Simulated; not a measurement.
**AlAs (singlet): one geometry, many settings at distance Al1–As2 = 2.162 Å**

Aim: run AlAs (singlet) at one geometry under a spread of methods and options, and see what each costs and gives.

Method: the settings change from run to run; program: unnamed code, Gaussian basis.

23 further runs of the same task are left out: 19 that didn't finish, 4 set aside as unsound or not needed.

### Step 1. The geometry

The geometry derives from a PBE0/def2-TZVP stationary point (not a proven minimum). One bond is set to the value named and the two fragments are kept rigid. No spin-orbit coupling is included. The filled d shell of As may be among the frozen orbitals whatever the setting's name suggests; the logs give the count.

2 atoms, charge 0, spin multiplicity 1.

Atoms are counted from 1 here; the program's logs count them from 0.

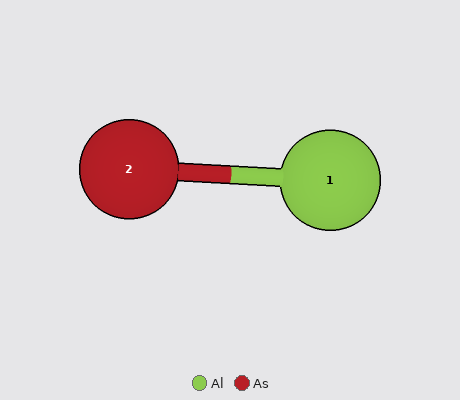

The geometry (aluminium green, arsenic red); atoms are numbered from 1 in the order of the file.

### Step 2. CISD/6-31G

File in.yaml:

```yaml
crystal:
  periodic: [false, false, false]
  atoms:
    - {symbol: Al, position_ang: [0.000000, 0.000000, 0.000000]}
    - {symbol: As, position_ang: [0.000000, 0.000000, 2.162000]}
basis:
  gaussian: {orbitals: 6-31G}
correlation: {active_space: {ras: {orbitals: [9, 0, 19], electrons: 18, max_holes: 2, max_particles: 2}, fixed_orbitals: true}}
```

Started as:

```
$ dft run in.yaml --threads 1 --pin off --events-out ev --progress --plain --max-ram 2393MiB
```

Output:

```text
Functional definition: HF
  name "HF"
  cite "Fock, Z. Phys. 61, 126 (1930) doi:10.1007/BF01340294"
  parent pbe
  exchange = exact_x
  correlation = 0
388 factors; integrals over basis functions are off by at most 3.3e-4 eV
mean field evaluation 1: about -67363.8277 eV, gradient 1.7e1 eV
mean field evaluation 2: about -67363.8452 eV, gradient 1.8e1 eV
mean field evaluation 4: about -67365.7101 eV, gradient 1.5e0 eV
mean field evaluation 8: about -67365.7213 eV, gradient 2.0e-4 eV
mean field evaluation 16: about -67365.7213 eV, gradient 4.4e-4 eV
mean field evaluation 32: about -67365.7302 eV, gradient 4.1e-2 eV
mean field evaluation 64: about -67365.3925 eV, gradient 4.9e-6 eV
mean field evaluation 96: about -67365.7256 eV, gradient 4.5e-1 eV
mean field evaluation 128: about -67365.7239 eV, gradient 7.0e-1 eV
mean field evaluation 160: about -67365.6947 eV, gradient 3.9e-1 eV
mean field -67365.73082724 eV, -2475.6449457685 hartree, gradient 2.4e-6 eV, S^2 0.000000; 11 other end points of the search recorded, 0 dependent functions left out
reference -67365.73082724 eV, -2475.6449457685 hartree; 23, 23 occupied and 19, 19 virtual orbitals, 388 factors
state -67371.91235057 eV, -2475.8721125609 hartree
Total energy: -67371.91235057 eV, -2475.8721125609 hartree
```

It took 4.1 s on 1 thread of Arm Neoverse N1, shared host.

From the report: 21,340 determinants.

### Step 3. CCSDT(Q) on RHF/6-31G

File in.yaml:

```yaml
crystal:
  periodic: [false, false, false]
  atoms:
    - {symbol: Al, position_ang: [0.000000, 0.000000, 0.000000]}
    - {symbol: As, position_ang: [0.000000, 0.000000, 2.162000]}
basis:
  gaussian: {orbitals: 6-31G}
magnetization: {spin_polarized: false}
correlation: {method: ccsdt_q, electrons: valence}
```

Same command.

Output:

```text
Functional definition: HF
  name "HF"
  cite "Fock, Z. Phys. 61, 126 (1930) doi:10.1007/BF01340294"
  parent pbe
  exchange = exact_x
  correlation = 0
672 factors; integrals over basis functions are off by at most 6.0e-8 eV
mean field evaluation 1: about -67363.8049 eV, gradient 1.7e1 eV
mean field evaluation 2: about -67363.8411 eV, gradient 1.8e1 eV
mean field evaluation 4: about -67365.7102 eV, gradient 1.5e0 eV
mean field evaluation 8: about -67365.7214 eV, gradient 1.0e-1 eV
mean field evaluation 16: about -67365.7237 eV, gradient 9.7e-1 eV
mean field evaluation 32: about -67365.7215 eV, gradient 1.4e-1 eV
mean field evaluation 64: about -67365.3923 eV, gradient 1.7e-1 eV
mean field evaluation 96: about -67365.3926 eV, gradient 1.3e-3 eV
mean field evaluation 128: about -67365.7287 eV, gradient 1.8e-1 eV
mean field evaluation 160: about -67365.7305 eV, gradient 7.5e-2 eV
mean field evaluation 192: about -67363.9962 eV, gradient 1.4e1 eV
mean field evaluation 224: about -67347.8550 eV, gradient 2.3e0 eV
mean field evaluation 256: about -67348.9309 eV, gradient 1.6e1 eV
mean field evaluation 288: about -67346.8230 eV, gradient 9.8e0 eV
mean field evaluation 320: about -67365.3926 eV, gradient 1.2e-2 eV
mean field evaluation 352: about -67346.6060 eV, gradient 1.8e1 eV
mean field evaluation 384: about -67347.8375 eV, gradient 1.8e0 eV
mean field evaluation 416: about -67365.6950 eV, gradient 8.4e-1 eV
mean field -67365.73108597 eV, -2475.6449552769 hartree, gradient 5.4e-6 eV, S^2 0.000000; 13 other end points of the search recorded, 0 dependent functions left out; unrestricted orbitals would lower it
mean field evaluation 448: about -67365.7598 eV, gradient 1.8e1 eV
mean field evaluation 480: about -67365.7311 eV, gradient 1.4e-2 eV
determinant -67365.73108597 eV, -2475.6449552769 hartree, with singles and doubles -67372.76024042 eV, -2475.9032719383 hartree
determinant -67365.72165146 eV, -2475.6446085648 hartree, with singles and doubles -67372.79155448 eV, -2475.9044227089 hartree
determinant -67365.39256794 eV, -2475.6325149686 hartree, with singles and doubles -67371.41556302 eV, -2475.8538559554 hartree
determinant -67358.56230556 eV, -2475.3815074559 hartree, with singles and doubles -67364.29602769 eV, -2475.5922178577 hartree
determinant -67365.73108597 eV, -2475.6449552769 hartree, with singles and doubles -67372.80439770 eV, -2475.9048946883 hartree
determinant -67365.72165146 eV, -2475.6446085648 hartree, with singles and doubles -67372.78929538 eV, -2475.9043396885 hartree
mean field evaluation 512: about -67365.7102 eV, gradient 1.1e0 eV
mean field evaluation 544: about -67366.7501 eV, gradient 6.0e-2 eV
mean field evaluation 576: about -67367.0300 eV, gradient 7.7e-1 eV
mean field evaluation 608: about -67366.5857 eV, gradient 5.0e0 eV
mean field evaluation 640: about -67366.8604 eV, gradient 1.9e0 eV
mean field evaluation 672: about -67364.7134 eV, gradient 7.2e0 eV
mean field evaluation 704: about -67366.4773 eV, gradient 4.5e-1 eV
mean field evaluation 736: about -67367.0458 eV, gradient 7.1e-2 eV
mean field evaluation 768: about -67366.9340 eV, gradient 1.8e0 eV
unrestricted determinant -67367.04596190 eV, -2475.6932760761 hartree, S^2 1.2158
14 core orbitals not correlated: weight in the atoms' cores, before any rotation towards them, 1.000 or more for the frozen orbitals, at most 0.000 for the correlated occupied ones
reference -67365.72165146 eV, -2475.6446085648 hartree; 9, 9 occupied and 19, 19 virtual orbitals, 672 factors
second order -6.93191222 eV of doubles, -0.00000000 eV of singles
cycle   1  -6.57342338 eV  change    3.6e-1 eV  update   1.7e-1
cycle   2  -6.97245563 eV  change   -4.0e-1 eV  update   1.0e-1
cycle   3  -7.28338532 eV  change   -3.1e-1 eV  update   4.9e-2
cycle   4  -7.29797148 eV  change   -1.5e-2 eV  update   2.3e-2
cycle   5  -7.31328452 eV  change   -1.5e-2 eV  update   1.1e-2
cycle   6  -7.32835245 eV  change   -1.5e-2 eV  update   2.8e-3
cycle   7  -7.32638788 eV  change    2.0e-3 eV  update   1.2e-3
cycle   8  -7.32431508 eV  change    2.1e-3 eV  update   6.8e-4
cycle   9  -7.32576161 eV  change   -1.4e-3 eV  update   4.3e-4
cycle  10  -7.32511335 eV  change    6.5e-4 eV  update   2.7e-4
cycle  11  -7.32523950 eV  change   -1.3e-4 eV  update   1.6e-4
cycle  12  -7.32506719 eV  change    1.7e-4 eV  update   9.5e-5
cycle  13  -7.32506033 eV  change    6.9e-6 eV  update   3.7e-5
cycle  14  -7.32504905 eV  change    1.1e-5 eV  update   2.1e-5
cycle  15  -7.32506038 eV  change   -1.1e-5 eV  update   8.6e-6
cycle  16  -7.32506405 eV  change   -3.7e-6 eV  update   3.9e-6
cycle  17  -7.32506124 eV  change    2.8e-6 eV  update   2.0e-6
cycle  18  -7.32505902 eV  change    2.2e-6 eV  update   9.7e-7
cycle  19  -7.32505862 eV  change    4.0e-7 eV  update   3.5e-7
perturbative correction -0.02338567 eV, -0.0008594076 hartree
Total energy: -67373.07009575 eV, -2475.9146589117 hartree
```

Wall time 25 s (1 thread of Arm Neoverse N1, shared host).

From the report: correlation -7.3484 eV; T1 0.034; largest double amplitude 0.19.

### Step 4. CCSDT(Q)/B on RHF/6-31G

Changes to in.yaml since step 3:

```diff
@@ -8,2 +8,3 @@
 magnetization: {spin_polarized: false}
-correlation: {method: ccsdt_q, electrons: valence}
+correlation: {method: ccsdt_q_b, electrons: outside_noble_gas}
+output: {forces: true}
```

The command is unchanged.

Output:

```text
Functional definition: HF
  name "HF"
  cite "Fock, Z. Phys. 61, 126 (1930) doi:10.1007/BF01340294"
  parent pbe
  exchange = exact_x
  correlation = 0
672 factors; integrals over basis functions are off by at most 6.0e-8 eV
mean field evaluation 1: about -67363.8049 eV, gradient 1.7e1 eV
mean field evaluation 2: about -67363.8411 eV, gradient 1.8e1 eV
mean field evaluation 4: about -67365.7102 eV, gradient 1.5e0 eV
mean field evaluation 8: about -67365.7214 eV, gradient 1.0e-1 eV
mean field evaluation 16: about -67365.7237 eV, gradient 9.7e-1 eV
mean field evaluation 32: about -67365.7215 eV, gradient 1.4e-1 eV
mean field evaluation 64: about -67365.3923 eV, gradient 1.7e-1 eV
mean field evaluation 96: about -67365.3926 eV, gradient 1.3e-3 eV
mean field evaluation 128: about -67365.7287 eV, gradient 1.8e-1 eV
mean field evaluation 160: about -67365.7305 eV, gradient 7.5e-2 eV
mean field evaluation 192: about -67363.9962 eV, gradient 1.4e1 eV
mean field evaluation 224: about -67347.8550 eV, gradient 2.3e0 eV
mean field evaluation 256: about -67348.9309 eV, gradient 1.6e1 eV
mean field evaluation 288: about -67346.8230 eV, gradient 9.8e0 eV
mean field evaluation 320: about -67365.3926 eV, gradient 1.2e-2 eV
mean field evaluation 352: about -67346.6060 eV, gradient 1.8e1 eV
mean field evaluation 384: about -67347.8375 eV, gradient 1.8e0 eV
mean field evaluation 416: about -67365.6950 eV, gradient 8.4e-1 eV
mean field -67365.73108597 eV, -2475.6449552769 hartree, gradient 5.4e-6 eV, S^2 0.000000; 13 other end points of the search recorded, 0 dependent functions left out; unrestricted orbitals would lower it
mean field evaluation 448: about -67365.7598 eV, gradient 1.8e1 eV
mean field evaluation 480: about -67365.7311 eV, gradient 1.4e-2 eV
determinant -67365.73108597 eV, -2475.6449552769 hartree, with singles and doubles -67369.03667354 eV, -2475.7664333795 hartree
determinant -67365.72165146 eV, -2475.6446085648 hartree, with singles and doubles -67369.06716525 eV, -2475.7675539292 hartree
determinant -67365.39256794 eV, -2475.6325149686 hartree, with singles and doubles -67367.67832392 eV, -2475.7165149517 hartree
determinant -67358.56230556 eV, -2475.3815074559 hartree, with singles and doubles -67360.54943581 eV, -2475.4545331459 hartree
determinant -67365.73108597 eV, -2475.6449552769 hartree, with singles and doubles -67369.09921885 eV, -2475.7687318772 hartree
determinant -67365.72165146 eV, -2475.6446085648 hartree, with singles and doubles -67369.08559734 eV, -2475.7682312961 hartree
mean field evaluation 512: about -67365.7102 eV, gradient 1.1e0 eV
mean field evaluation 544: about -67366.7501 eV, gradient 6.0e-2 eV
mean field evaluation 576: about -67367.0300 eV, gradient 7.7e-1 eV
mean field evaluation 608: about -67366.5857 eV, gradient 5.0e0 eV
mean field evaluation 640: about -67366.8604 eV, gradient 1.9e0 eV
mean field evaluation 672: about -67364.7134 eV, gradient 7.2e0 eV
mean field evaluation 704: about -67366.4773 eV, gradient 4.5e-1 eV
mean field evaluation 736: about -67367.0458 eV, gradient 7.1e-2 eV
mean field evaluation 768: about -67366.9340 eV, gradient 1.8e0 eV
unrestricted determinant -67367.04596190 eV, -2475.6932760761 hartree, S^2 1.2158
19 core orbitals not correlated: weight in the atoms' cores, before any rotation towards them, 0.999 or more for the frozen orbitals, at most 0.000 for the correlated occupied ones
reference -67365.72165146 eV, -2475.6446085648 hartree; 4, 4 occupied and 19, 19 virtual orbitals, 672 factors
second order -2.90365860 eV of doubles, -0.00000000 eV of singles
cycle   1  -2.92839674 eV  change   -2.5e-2 eV  update   1.6e-1
cycle   2  -3.25808581 eV  change   -3.3e-1 eV  update   9.8e-2
cycle   3  -3.52146002 eV  change   -2.6e-1 eV  update   4.9e-2
cycle   4  -3.56335341 eV  change   -4.2e-2 eV  update   2.3e-2
cycle   5  -3.58506099 eV  change   -2.2e-2 eV  update   1.1e-2
cycle   6  -3.59308139 eV  change   -8.0e-3 eV  update   2.5e-3
cycle   7  -3.59122638 eV  change    1.9e-3 eV  update   1.2e-3
cycle   8  -3.58993050 eV  change    1.3e-3 eV  update   6.0e-4
cycle   9  -3.59098016 eV  change   -1.0e-3 eV  update   3.6e-4
cycle  10  -3.59050881 eV  change    4.7e-4 eV  update   2.3e-4
cycle  11  -3.59059326 eV  change   -8.4e-5 eV  update   1.3e-4
cycle  12  -3.59044009 eV  change    1.5e-4 eV  update   7.9e-5
cycle  13  -3.59048254 eV  change   -4.2e-5 eV  update   3.4e-5
cycle  14  -3.59045684 eV  change    2.6e-5 eV  update   1.6e-5
cycle  15  -3.59045249 eV  change    4.3e-6 eV  update   7.2e-6
cycle  16  -3.59045361 eV  change   -1.1e-6 eV  update   3.0e-6
cycle  17  -3.59045441 eV  change   -8.0e-7 eV  update   1.1e-6
cycle  18  -3.59045537 eV  change   -9.6e-7 eV  update   3.1e-7
cycle  19  -3.59045548 eV  change   -1.1e-7 eV  update   1.4e-7
perturbative correction -0.01307257 eV, -0.0004804081 hartree
the calculation of the forces begins
Total energy: -67369.32517950 eV, -2475.7770357781 hartree
Atom 0 at     0.000000     0.000000     0.000000 Å, force    -0.000000    -0.000000    -1.579765 eV/Å
Atom 1 at     0.000000     0.000000     2.162000 Å, force     0.000000     0.000000     1.579765 eV/Å
Dipole moment:     0.000000    -0.000000    -0.527498 e Å
```

It took 28 s on 1 thread of Arm Neoverse N1, shared host.

From the report: correlation -3.6035 eV; T1 0.051; largest double amplitude 0.19.

### Step 5. CCSDT/6-31G

File in.yaml:

```yaml
crystal:
  periodic: [false, false, false]
  atoms:
    - {symbol: Al, position_ang: [0.000000, 0.000000, 0.000000]}
    - {symbol: As, position_ang: [0.000000, 0.000000, 2.162000]}
basis:
  gaussian: {orbitals: 6-31G}
magnetization: {spin_polarized: true, initial_magnetization: 0}
hamiltonian: {xc: {name: PBE0}}
correlation: {method: ccsdt, electrons: outside_noble_gas}
```

Same command.

Output:

```text
Functional definition: PBE0
  name "PBE0"
  cite "Adamo & Barone, J. Chem. Phys. 110, 6158 (1999) doi:10.1063/1.478522"
  cite "Perdew, Burke & Ernzerhof, Phys. Rev. Lett. 77, 3865 (1996) doi:10.1103/PhysRevLett.77.3865"
  parent pbe
  parameter a = 0.25
  parameter kappa = 0.804
  parameter beta = 0.06672455060314922
  exchange = (1 - a)*pbe_x(kappa = kappa, mu = beta*pi^2/3) + a*exact_x
  correlation = pbe_c(beta = beta)
672 factors; integrals over basis functions are off by at most 6.0e-8 eV
mean field evaluation 1: about -67410.6848 eV, gradient 1.9e1 eV
mean field evaluation 2: about -67410.7010 eV, gradient 1.9e1 eV
mean field evaluation 4: about -67414.7242 eV, gradient 2.9e0 eV
mean field evaluation 8: about -67414.8007 eV, gradient 2.1e-1 eV
mean field evaluation 16: about -67414.8011 eV, gradient 5.5e-6 eV
mean field evaluation 32: about -67415.2949 eV, gradient 4.2e-2 eV
mean field evaluation 64: about -67414.8011 eV, gradient 2.0e-2 eV
mean field evaluation 96: about -67414.4062 eV, gradient 1.1e0 eV
mean field evaluation 128: about -67415.2950 eV, gradient 2.6e-6 eV
mean field evaluation 160: about -67415.1875 eV, gradient 2.4e-3 eV
mean field evaluation 192: about -67414.3412 eV, gradient 3.4e0 eV
mean field evaluation 224: about -67413.5305 eV, gradient 3.8e0 eV
mean field -67415.29499516 eV, -2477.4663953439 hartree, gradient 1.1e-6 eV, S^2 1.016858; 18 other end points of the search recorded, 0 dependent functions left out
19 core orbitals not correlated: weight in the atoms' cores, before any rotation towards them, 0.999 or more for the frozen orbitals, at most 0.000 for the correlated occupied ones
reference -67366.74572420 eV, -2475.6822425441 hartree; 4, 4 occupied and 19, 19 virtual orbitals, 672 factors
second order -1.93052630 eV of doubles, -0.13718037 eV of singles
cycle   1  -2.20187270 eV  change   -1.4e-1 eV  update   9.6e-2
cycle   2  -2.37178755 eV  change   -1.7e-1 eV  update   4.8e-2
cycle   3  -2.50775675 eV  change   -1.4e-1 eV  update   2.8e-2
cycle   4  -2.51533653 eV  change   -7.6e-3 eV  update   1.7e-2
cycle   5  -2.52702556 eV  change   -1.2e-2 eV  update   1.5e-2
cycle   6  -2.54741128 eV  change   -2.0e-2 eV  update   1.4e-2
cycle   7  -2.55951507 eV  change   -1.2e-2 eV  update   1.3e-2
cycle   8  -2.58242008 eV  change   -2.3e-2 eV  update   1.2e-2
cycle   9  -2.62523150 eV  change   -4.3e-2 eV  update   1.1e-2
cycle  10  -2.66165172 eV  change   -3.6e-2 eV  update   9.0e-3
cycle  11  -2.69585508 eV  change   -3.4e-2 eV  update   5.6e-3
cycle  12  -2.69045300 eV  change    5.4e-3 eV  update   2.9e-3
cycle  13  -2.70337663 eV  change   -1.3e-2 eV  update   1.7e-3
cycle  14  -2.69828009 eV  change    5.1e-3 eV  update   8.9e-4
cycle  15  -2.69975652 eV  change   -1.5e-3 eV  update   5.2e-4
cycle  16  -2.70048977 eV  change   -7.3e-4 eV  update   2.5e-4
cycle  17  -2.69989670 eV  change    5.9e-4 eV  update   1.6e-4
cycle  18  -2.70029325 eV  change   -4.0e-4 eV  update   7.9e-5
cycle  19  -2.69995900 eV  change    3.3e-4 eV  update   5.9e-5
cycle  20  -2.69993639 eV  change    2.3e-5 eV  update   2.4e-5
cycle  21  -2.69991325 eV  change    2.3e-5 eV  update   1.6e-5
cycle  22  -2.69990878 eV  change    4.5e-6 eV  update   9.7e-6
cycle  23  -2.69990969 eV  change   -9.2e-7 eV  update   6.4e-6
cycle  24  -2.69990690 eV  change    2.8e-6 eV  update   4.1e-6
cycle  25  -2.69990692 eV  change   -2.4e-8 eV  update   2.7e-6
cycle  26  -2.69990685 eV  change    7.6e-8 eV  update   1.9e-6
cycle  27  -2.69990602 eV  change    8.3e-7 eV  update   9.3e-7
cycle  28  -2.69990492 eV  change    1.1e-6 eV  update   4.6e-7
cycle  29  -2.69990479 eV  change    1.3e-7 eV  update   2.6e-7
WARN: in the space of 8 natural orbitals, full CI finds another state of this spin 0.286 eV below this run's state, or below the method's energy where it doesn't find this run's state
WARN: the results are in doubt because among natural orbitals full CI differs from the method by +0.503 eV
Total energy: -67369.44562899 eV, -2475.7814622151 hartree
In doubt: among natural orbitals full CI differs from the method by +0.503 eV
```

Run time: 32 s. Hardware: 1 thread of Arm Neoverse N1, shared host.

From the report: ⟨S²⟩ of the determinant 1.017 (pure singlet: 0.00); correlation -2.6999 eV; T1 0.017; largest double amplitude 0.70. The determinant is far from a pure spin state, so its energy mixes those of several spin states (harmless only where they are near-degenerate, as at dissociation). The orbitals are Kohn-Sham ones, so correlation energy and T1 don't compare with those on Hartree-Fock orbitals. Mind the lines of doubt at the end of the log.

### Step 6. NEVPT2(2,4)/6-31G

File in.yaml:

```yaml
crystal:
  periodic: [false, false, false]
  atoms:
    - {symbol: Al, position_ang: [0.000000, 0.000000, 0.000000]}
    - {symbol: As, position_ang: [0.000000, 0.000000, 2.162000]}
basis:
  gaussian: {orbitals: 6-31G, point_charges: [{charge: 0.50, position_ang: [4.048, 0.620, 0.720]}]}
correlation: {method: sc_nevpt2, electrons: valence, active_space: {window: {electrons: 2, orbitals: 4}}}
```

Launched as before.

Output:

```text
Functional definition: HF
  name "HF"
  cite "Fock, Z. Phys. 61, 126 (1930) doi:10.1007/BF01340294"
  parent pbe
  exchange = exact_x
  correlation = 0
388 factors; integrals over basis functions are off by at most 3.3e-4 eV
mean field evaluation 1: about -67364.0402 eV, gradient 1.7e1 eV
mean field evaluation 2: about -67364.0581 eV, gradient 1.7e1 eV
mean field evaluation 4: about -67365.8286 eV, gradient 1.5e0 eV
mean field evaluation 8: about -67365.8468 eV, gradient 3.3e-1 eV
mean field evaluation 16: about -67365.9104 eV, gradient 1.1e-1 eV
mean field evaluation 32: about -67355.9048 eV, gradient 1.9e1 eV
mean field evaluation 64: about -67353.1410 eV, gradient 9.6e0 eV
mean field evaluation 96: about -67365.9048 eV, gradient 5.7e-1 eV
mean field evaluation 128: about -67365.9110 eV, gradient 8.4e-5 eV
mean field -67365.91095979 eV, -2475.6515655178 hartree, gradient 2.2e-6 eV, S^2 0.000000; 9 other end points of the search recorded, 0 dependent functions left out; unrestricted orbitals would lower it
reference -67365.91095979 eV, -2475.6515655178 hartree; 23, 23 occupied and 19, 19 virtual orbitals, 388 factors
state -67366.83240385 eV, -2475.6854279626 hartree
state -67366.83240385 eV, -2475.6854279626 hartree; corrected -67372.72998676 eV, -2475.9021601367 hartree
Total energy: -67372.72998676 eV, -2475.9021601367 hartree
```

Run time: 9 s. Hardware: 1 thread of Arm Neoverse N1, shared host.

From the report: 16 determinants; active occupations 1.74, 0.25, 0.01, 0.01.

(Part 1 of 2 ends here.)
